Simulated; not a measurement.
WB2: density-of-states calculation

- system: WB2 (P6/mmm, 3 atoms in the cell)
- method: DFT HSE06 form with exact-exchange fraction 0.35, scalar-relativistic, plane waves, PAW, no spin polarisation

The structure derives from an entry of the Crystallography Open Database. Figures and captions count atoms from 1; the log counts them from 0 in places.

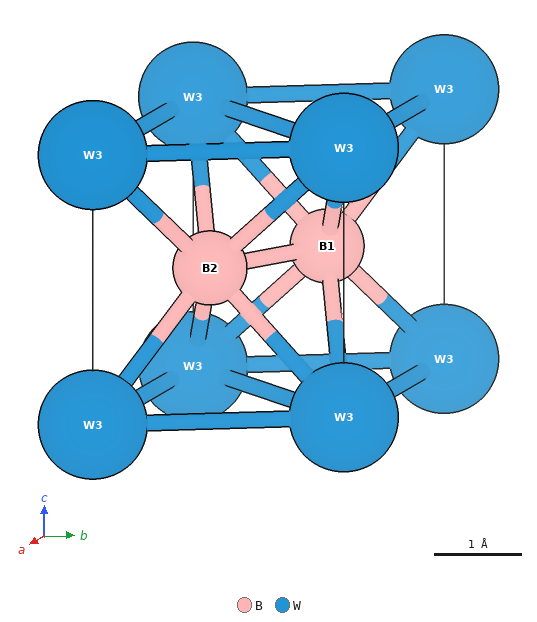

Figure 1. The structure as given in the input (ball-and-stick view of the cell of the calculation, seen slightly off an axis; atoms are numbered from 1 in the order of the input). An atom can appear more than once, as a periodic image.

### Input
```yaml
crystal:
  lattice:
    - [2.9329958584, 0.0, 0.0]
    - [-1.4664979292, 2.5400489226, 0.0]
    - [0.0, 0.0, 3.2336311512]
  atoms:
    - { symbol: B, position: [0.3333333333, 0.6666666667, 0.5] }
    - { symbol: B, position: [0.6666666667, 0.3333333333, 0.5] }
    - { symbol: W, position: [0.0, 0.0, 0.0] }
basis:
  ecutwfc: 420
  ecutrho_ratio: 4
kpoints:
  mp_grid: { grid: [8, 8, 6] }
hamiltonian:
  xc: { preset: hse06, exx: { coeff: 0.35, omega: 0.20787 } }
scf:
  occupations: { method: gaussian, width: 0.05 }
  n_extra_bands: 10
output:
  forces: true
  stress: true
  eigenvalues: true
  populations: true
  dos: { projected: true, de: 0.02 }
  write_density: true
  write_potential: true
  elf: true
  volumetric_format: npy
```

Launched with:
```bash
dft run input.yaml --threads 4 --pin off --max-ram 8192MiB --backend cpu --events-out ev --progress --plain --runs-dir out
```

### What the program printed
```
Warning: output.stress: scf.convergence.dr2_threshold = 1e-7 eV (the SCF's general default) is looser than the 3e-10 eV advised for a printed stress (1e-10 eV for each atom of the cell: 3). What an SCF threshold leaves in a stress goes as its square root, and in the free energy as the threshold itself, and one threshold admits the most on a small cell: of the crystals measured, under no hybrid functional and no lock of the moments, on runs that ended without the residual-converged pass, on stresses that held no estimate of that error, the worst erred by over 100 MPa in a component at 1e-7 eV an atom and by under 5 at 1e-10. Set scf.convergence.dr2_threshold to 3e-10 eV or tighter. The threshold is an SCF's pass mark: one that does not reach it within its budget of iterations ends unconverged, or closes short of it on a stop that the run arms, and scf.convergence.dr2_threshold's page says what that costs each kind of run
Warning: output.stress: scf.exx.energy_threshold = 1e-6 eV is looser than the 3e-8 eV advised for a stress under a hybrid functional (1e-8 eV for each atom of the cell: 3). Every SCF of the exchange loop can meet its threshold on dr2 while the loop round them stops early: no threshold on dr2 bounds what that leaves in the stress. Set scf.exx.energy_threshold to 3e-8 eV or tighter. The threshold is the loop's pass mark: a loop that does not reach it within its budget of cycles ends unconverged, and scf.exx.energy_threshold's page has the law
scf.n_extra_bands = 10 over 10 filled bands (N_el = 20.0): the run solves 20 bands
Engine: dft, aarch64-unknown-linux-gnu
Pseudopotentials: kind: paw
Pseudopotential: B, paw, valence charge 3, recommended cutoff 420 eV (normal), B.paw
Pseudopotential: W, paw, valence charge 14, recommended cutoff 420 eV (normal), W.paw
Functional definition: unnamed
  parameter a_1 = 0.35
  parameter omega_1 = 0.20787/angstrom
  exchange = pbe_x + (-a_1)*pbe_x_sr(omega_1) + a_1*exact_x_sr(omega_1)
  correlation = pbe_c
Crystal: 3 atoms, lattice volume = 24.090 Å³
Basis set: ecut = 420 eV, 455 PW (Γ), exchange–correlation on 40×40×48 points (8 copies of the dense FFT grid, shifted against one another)
Bands: 20, of which v1, the nominal top of the filled ones, is band 10 counted from 1 (9 counted from 0)
Symmetry: 24 space group operations
Space group: P6/mmm (ITA 191), of the structure as read, at distance tolerance 2.9e-5 Å
k-points: 40 of 384
Non-local potential: B, projectors of the file, l = 0: 2, l = 1: 2, l = 2: 1
Non-local potential: W, projectors of the file, l = 0: 3, l = 1: 2, l = 2: 2, l = 3: 1
PAW form: soft (Blöchl's): semilocal exchange-correlation on the pseudo side does not see the compensation charge
PAW frozen core: B, regenerated for the run's functional, and the local potential with it (the file was generated under x = pbe(κ = 0.804, μ = 0.2195149727645171), c = pbe(β = 0.06672455060314922))
PAW frozen core: W, regenerated for the run's functional, and the local potential with it (the file was generated under x = pbe(κ = 0.804, μ = 0.2195149727645171), c = pbe(β = 0.06672455060314922))
PAW one-centre angular grid: B, 110 points (default); XC on 64 Gauss nodes
PAW one-centre angular grid: W, 590 points (default); XC on 64 Gauss nodes
Initial density: superposition of atomic densities (neutral atoms: chi_scale 0, normalization atom), corrected by the library's trained network
Initial wavefunctions: pseudopotential atomic-orbital guess
Functional: x = pbe(κ = 0.804, μ = 0.2195149727645171), c = pbe(β = 0.06672455060314922), warm-up for x = pbe(κ = 0.804, μ = 0.2195149727645171) + 0.35 (exact − pbe) at short range (hse, ω = 0.20787 Å⁻¹), c = pbe(β = 0.06672455060314922)
SCF iter   1: F=—  HF=-10696.610792 eV  |F-HF|=—  |Δ(HF+E_count)|=         —  Δρ=9.07e-3  dr2=2.28e-2  ethr=1.77e-3  ⟨swp⟩=6.5  Hψ=3339  notcnv=0
preconditioner: auto → none  [metal: Δε(μ)=0.012 eV  Ē_g=15.838 eV  σ=0.050 eV  W_gap=0.14  n_scr=8 (ndim 8)  ℏωp=26.2 eV  f_vac=0.000  D(μ)=2.77/eV (n_scr^D=28)  sad-step TF]
SCF iter   2: F=—  HF=-10696.606337 eV  |F-HF|=—  |Δ(HF+E_count)|=   4.46e-3  Δρ=5.24e-3  dr2=8.39e-3  ethr=1.14e-4  ⟨swp⟩=2.2  Hψ=1390  notcnv=0  defer=5
iter 3 solved again at ethr=4.51e-7 eV; its pass at ethr=4.20e-5 eV (dr2=9.02e-5 eV) is discarded
SCF iter   3: F=—  HF=-10696.604037 eV  |F-HF|=—  |Δ(HF+E_count)|=   2.30e-3  Δρ=6.24e-4  dr2=9.13e-5  ethr=4.51e-7  ⟨swp⟩=3.0  Hψ=2877  notcnv=0
SCF iter   4: F=—  HF=-10696.604021 eV  |F-HF|=—  |Δ(HF+E_count)|=   1.63e-5  Δρ=7.10e-5  dr2=8.90e-7  ethr=4.51e-7  ⟨swp⟩=2.0  Hψ=1210  notcnv=0
SCF iter   5: F=—  HF=-10696.604020 eV  |F-HF|=—  |Δ(HF+E_count)|=   2.19e-7  Δρ=1.78e-5  dr2=4.07e-8  ethr=4.45e-9  ⟨swp⟩=3.0  Hψ=1331  notcnv=0
SCF iter   6: F=—  HF=-10696.604020 eV  |F-HF|=—  |Δ(HF+E_count)|=   7.19e-9  Δρ=3.93e-6  dr2=1.38e-9  ethr=2.04e-10  ⟨swp⟩=3.0  Hψ=1335  notcnv=0
SCF iter   7: F=-10696.604020 eV  HF=-10696.604020 eV  |F-HF|=9.09e-12  |Δ(HF+E_count)|=  6.26e-10  Δρ=3.39e-7  dr2=9.66e-12  ethr=6.88e-12  ⟨swp⟩=3.0  Hψ=1361  notcnv=0
SCF 1 converged in 7 iterations: F = -10696.604020 eV  dr2 = 9.66e-12
  greatest PAW one-centre occupation: 0.999 electrons in one spin orbital (limit 2), on the W atom at site 2 (counted from 0), in its partial waves of l = 0
Initial density: handed on by an earlier stage of this run
Initial wavefunctions: those handed on with the density
Functional: x = pbe(κ = 0.804, μ = 0.2195149727645171) + 0.35 (exact − pbe) at short range (hse, ω = 0.20787 Å⁻¹), c = pbe(β = 0.06672455060314922)
Exchange kernel: α = 0.3500, screened, ω = 0.2079 Å⁻¹, Wigner–Seitz truncation, v(0) = 1045.9836 eV·Å³, q-mesh 8×8×6, nearest image of the exchange supercell L = 19.40 Å, pair-density grid 15×15×15, without the augmentation charges, whose exchange is taken in its separable form by FFT convolution over the k-point mesh (sized by the pseudopotential files, 18×18×24 at the most), smooth part of the exact exchange by density-matrix convolution
Frozen-core exchange: fock
iter 1 solved again at ethr=6.67e-5 eV; its pass at ethr=1.00e-1 eV (dr2=1.33e-2 eV) is discarded
SCF iter   1: F=—  HF=-10698.233731 eV  |F-HF|=—  |Δ(HF+E_count)|=         —  Δρ=8.76e-3  dr2=1.48e-2  ethr=6.67e-5  ⟨swp⟩=4.2  Hψ=3735  notcnv=0
preconditioner: auto → none  [metal: Δε(μ)=0.040 eV  Ē_g=18.300 eV  σ=0.050 eV  W_gap=0.42  n_scr=8 (ndim 8)  ℏωp=26.2 eV  f_vac=0.000  D(μ)=1.80/eV (n_scr^D=20)]
SCF iter   2: F=—  HF=-10698.231329 eV  |F-HF|=—  |Δ(HF+E_count)|=   2.40e-3  Δρ=3.32e-3  dr2=1.82e-3  ethr=6.67e-5  ⟨swp⟩=2.2  Hψ=1578  notcnv=0
SCF iter   3: F=—  HF=-10698.230460 eV  |F-HF|=—  |Δ(HF+E_count)|=   8.70e-4  Δρ=6.78e-4  dr2=1.09e-4  ethr=8.20e-6  ⟨swp⟩=3.0  Hψ=1357  notcnv=0
SCF iter   4: F=—  HF=-10698.230465 eV  |F-HF|=—  |Δ(HF+E_count)|=   5.14e-6  Δρ=3.36e-4  dr2=3.19e-5  ethr=4.07e-7  ⟨swp⟩=3.0  Hψ=1380  notcnv=0
SCF iter   5: F=-10698.230461 eV  HF=-10698.230461 eV  |F-HF|=9.06e-7  |Δ(HF+E_count)|=   3.45e-6  Δρ=1.19e-4  dr2=3.47e-6  ethr=1.38e-7  ⟨swp⟩=2.6  Hψ=1274  notcnv=0  defer=2
SCF 2 stopped early in 5 iterations: F = -10698.230461 eV  dr2 = 3.47e-6
  greatest PAW one-centre occupation: 0.998 electrons in one spin orbital (limit 2), on the W atom at site 2 (counted from 0), in its partial waves of l = 0
hybrid outer 1: dexx = +6.275e-3 eV, tail = 2.60e-5 eV
Exchange kernel: α = 0.3500, screened, ω = 0.2079 Å⁻¹, Wigner–Seitz truncation, v(0) = 1045.9836 eV·Å³, q-mesh 8×8×6, nearest image of the exchange supercell L = 19.40 Å, pair-density grid 15×15×15, without the augmentation charges, whose exchange is taken in its separable form by FFT convolution over the k-point mesh (sized by the pseudopotential files, 18×18×24 at the most), smooth part of the exact exchange by density-matrix convolution
Frozen-core exchange: fock
SCF iter   1: F=—  HF=-10698.230668 eV  |F-HF|=—  |Δ(HF+E_count)|=         —  Δρ=1.35e-4  dr2=2.08e-6  ethr=6.51e-7  ⟨swp⟩=4.3  Hψ=2255  notcnv=0
preconditioner: auto → none  [insulator: Δε(μ)=0.062 eV  Ē_g=18.301 eV  σ=0.050 eV  W_gap=0.57  n_scr=8 (ndim 8)  ℏωp=26.2 eV  f_vac=0.000  D(μ)=1.38/eV (n_scr^D=20)]
SCF iter   2: F=—  HF=-10698.230668 eV  |F-HF|=—  |Δ(HF+E_count)|=   5.28e-7  Δρ=7.36e-5  dr2=6.20e-7  ethr=7.88e-9  ⟨swp⟩=2.9  Hψ=1303  notcnv=0  defer=3
SCF iter   3: F=—  HF=-10698.230668 eV  |F-HF|=—  |Δ(HF+E_count)|=   1.37e-7  Δρ=2.62e-5  dr2=2.37e-7  ethr=2.41e-9  ⟨swp⟩=2.6  Hψ=1264  notcnv=0  defer=4
SCF iter   4: F=-10698.230668 eV  HF=-10698.230668 eV  |F-HF|=4.30e-9  |Δ(HF+E_count)|=   6.90e-8  Δρ=8.39e-6  dr2=7.77e-9  ethr=1.04e-9  ⟨swp⟩=2.8  Hψ=1281  notcnv=0  defer=4
SCF 3 converged in 4 iterations: F = -10698.230668 eV  dr2 = 7.77e-9
  Residual-converged pass: ⟨swp⟩=3.0  Hψ=1597  notcnv=0  max |occ|·‖R‖ = 2.0e-6 eV (tolerance 2.4e-6 eV)  dr2=7.87e-9  dr2_onsite=6.99e-10  max |Δocc| = 1.6e-10
```

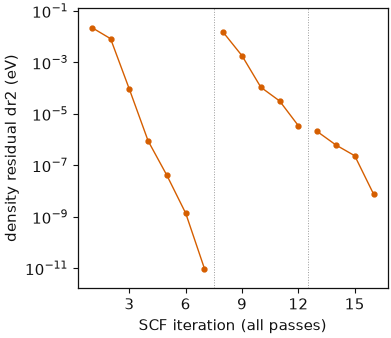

Figure 2. Convergence of the self-consistent field: density residual dr2 against the SCF iteration. The run starts with a semilocal functional; after that each stretch between dotted lines is one SCF of the hybrid functional between two exact rebuilds of the exchange operator by the outer loop. Early passes are stopped at a loose threshold. The passes take 7, 5 and 4 iterations.

```
hybrid outer 2: dexx = +3.397e-6 eV, tail = 4.84e-8 eV, Δε = 4.57e-3 eV (about 2.11e-4 eV left of the loop's levels)
hybrid SCF converged: 2 outer / 9 inner (+7 warm-up), last move |dexx| = 3.40e-6 eV, tail = 4.84e-8 eV
Stability not checked: this state was not tested for a lower state beside it, because the functional holds exact exchange (a hybrid, or Hartree-Fock), whose exchange loop this test does not read (fock_operator; see scf.lower_state_search)
Free energy (F): -10698.230669 eV
Frozen-core exchange: fock
Harris-Foulkes:  -10698.230669 eV  (|F-HF|=4.30e-9)
Internal energy: -10698.228921 eV  (E = F + TS)
E sigma→0 (E₀):  -10698.229795 eV
Entropy (-TS):   -0.001747 eV (-0.582 meV/atom)
Fermi energy:    22.826600 eV
--- Per-component energies (eV) ---
  E_band       = -65.562775
  E_kinetic    = 564.471354
  E_local      = -621.861258  (includes V_loc(G=0)·N_el)
  E_nonlocal   = 24.291137
  E_hartree    = 235.433072
  E_xc         = -242.668287
  E_vxc        = -231.115261  (∫ρ·V_xc dr)
  E_exx        = -73.271450  (= α·E_x^exact, valence–valence)
  E_paw        = -8742.338906  (= ΣΔE_a)
  E_vpaw       = -125.670687  (= ΣTr[D̂ρ^β])
  E_aug_tail   = -0.000057  (compensation charges beyond the density's cutoff)
  E_ewald      = -1838.180373
  E_core_change = -4.104153  (= ΣΔE_core)
  E_smearing   = -0.001747  (= −TS)
  E_closure    = 0.000000  (closes the sum)
  Σ components = -10698.230669   (vs F -10698.230669, Δ=1.82e-12)
--- Forces (eV/Å), atoms counted from 1 ---
  atom   1  B      0.00000000    -0.00000000    -0.00000000
  atom   2  B     -0.00000000     0.00000000     0.00000000
  atom   3  W     -0.00000000     0.00000000     0.00000000
  max |Σ_I F_I| component: 5.55e-17 eV/Å
--- Stress (GPa, compression-positive) ---
       29.898406      -0.000000      -0.000000
       -0.000000      29.898406      -0.000000
       -0.000000      -0.000000      25.210651
  P = ⅓ Tr σ = 28.3358 GPa (283.358 kbar)
--- Band table (eV; the first three rows and the last of 40) ---
  k-point 0: bands = ["-57.9346", "-20.4954", "-19.9379", "-19.9379", "3.1983", "15.2229", "16.1341", "16.1341", "17.1597", "23.5983", "23.5983", "26.0882", "26.0882", "27.6857", "27.6857", "28.7060", "32.4280", "32.5256", "40.2611", "40.2611"]
  k-point 1: bands = ["-57.9322", "-20.5783", "-19.9303", "-19.9303", "3.7728", "13.5816", "16.5429", "16.5429", "18.5102", "22.0276", "22.0276", "24.8353", "24.8353", "28.4984", "30.0897", "30.0897", "32.6172", "33.8272", "41.8619", "42.0059"]
  k-point 2: bands = ["-57.9274", "-20.7406", "-19.9154", "-19.9154", "5.2852", "11.0509", "17.7597", "17.7597", "20.3367", "20.3367", "20.5022", "22.2714", "22.2714", "28.1386", "32.9398", "34.0545", "34.0545", "36.3790", "37.4297", "45.9006"]
  k-point 39: bands = ["-57.8487", "-20.6854", "-20.6021", "-20.4295", "8.2948", "9.7381", "13.6222", "15.1594", "16.0698", "24.6751", "27.5997", "27.8309", "28.2939", "28.9066", "29.8980", "32.0425", "35.0979", "36.7304", "39.8582", "41.4818"]
--- Löwdin populations: 3 sites ---
  site symbol       q [e]
     0      B      3.3643
     1      B      3.3643
     2      W     13.1967
  spilling = 0.003735 (of n_electrons = 20.000000)
```

### File populations.tsv
```
# site	symbol	l	j	q
# orbitals = lowdin
# n_electrons = 20.000000
# spilling = 0.003735
0	B	0_2S	-	0.656127
0	B	1_2P	-	2.708185
1	B	0_2S	-	0.656127
1	B	1_2P	-	2.708185
2	W	0_5S	-	1.929991
2	W	0_6S	-	0.332885
2	W	1_5P	-	5.984387
2	W	2_5D	-	4.949423
```

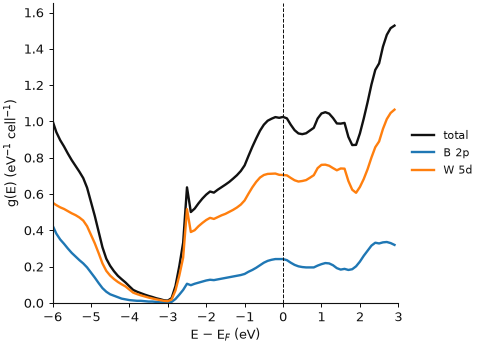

Figure 3. Density of states (projected on Löwdin-orthogonalised atomic shells), with energies from the Fermi level. There are states at the Fermi level: a metal at this level of theory.

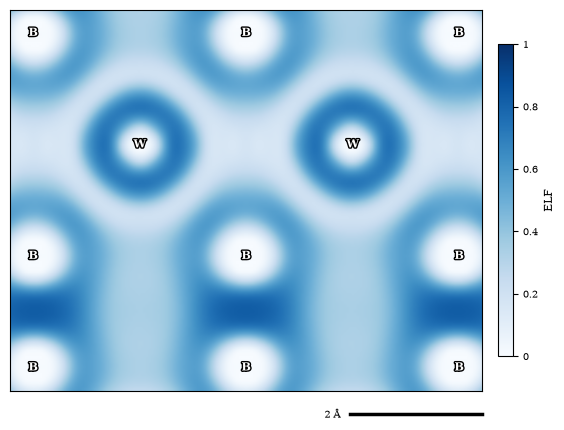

Figure 4. Electron localisation function on the (110) plane of the conventional cell. B–B (1.69 Å): the ELF peaks at about 0.85 between the atoms, which marks a shared electron pair. B–W (2.34 Å): the ELF is about 0.25 at the midpoint. The strong features right at W lie inside the PAW spheres (semicore, d or f shells) and say nothing about bonding. The fields are those of the smooth PAW valence density.

### Key numbers

```json
{"quantity": "outcome", "value": "converged"}
{"quantity": "space group (tolerance 0.01 Å)", "value": "P6/mmm (191)"}
{"quantity": "electrons treated", "value": "20"}
{"quantity": "free energy", "value": "−10698.2307 eV"}
{"quantity": "Fermi energy", "value": "22.827 eV"}
{"quantity": "gap on the k-point mesh", "value": "none (metallic)"}
{"quantity": "pressure", "value": "28.34 GPa"}
{"quantity": "largest force (length of the vector)", "value": "under 0.001 eV/Å"}
{"quantity": "hardware", "value": "4 threads of Arm Neoverse V1, 24 GiB of memory available, shared host"}
{"quantity": "wall time", "value": "14 s (CPU time 46 s)"}
{"quantity": "peak memory", "value": "1.4 GiB"}
```

Warnings of the run: the exchange loop's threshold is looser than advised for the stress; the SCF threshold is looser than advised for the printed stress. Spin–orbit coupling is left out, which matters for W. The cell is under a pressure of 28 GPa at this level, so it is not at its equilibrium volume.
